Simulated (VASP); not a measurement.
# WC: density of states

Qusongite (WC), hexagonal, space group P6̄m2 (No. 187), with a = 2.907 Å and c = 2.837 Å. An r²SCAN calculation with spin–orbit coupling by VASP (13 × 13 × 12 k-points). Zero is the Fermi level.

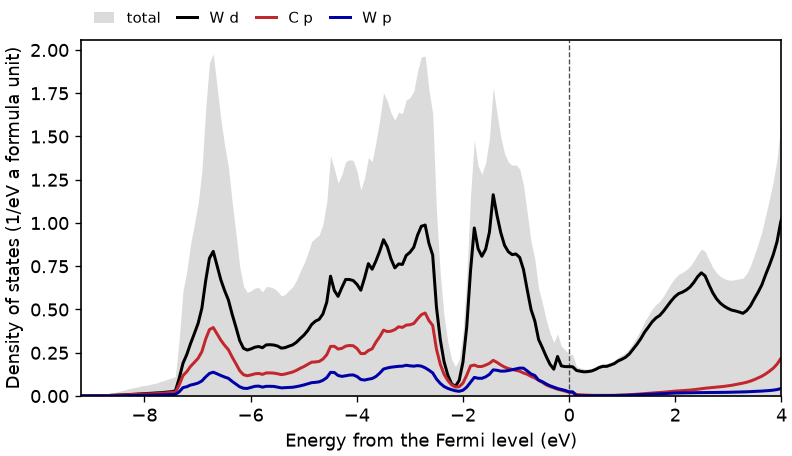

At the Fermi level there are 0.24 states per eV and formula unit; within 0.3 eV of it the states are mostly W d (about 70 %). That is little beside the 0.99 that the 2 eV below average. From about −8.7 eV up to zero the filled states follow one another without a break and hold 8 electrons a formula unit; taken together they are mainly W d (about 50 %). The run's other 2 electrons a formula unit lie deeper. Shares are parts of the total, and like the curves by orbital they count only what lies inside spheres round the atoms. WC is reported in other crystal structures too.

Cost of the run (VASP, SCF and DOS, r2SCAN, spin-orbit, WC, 2 atoms, k-mesh 13×13×12, cutoff 520 eV): 5.1 min of wall time on 2 MPI ranks of Intel Xeon Platinum 8488C (Sapphire Rapids), shared host.
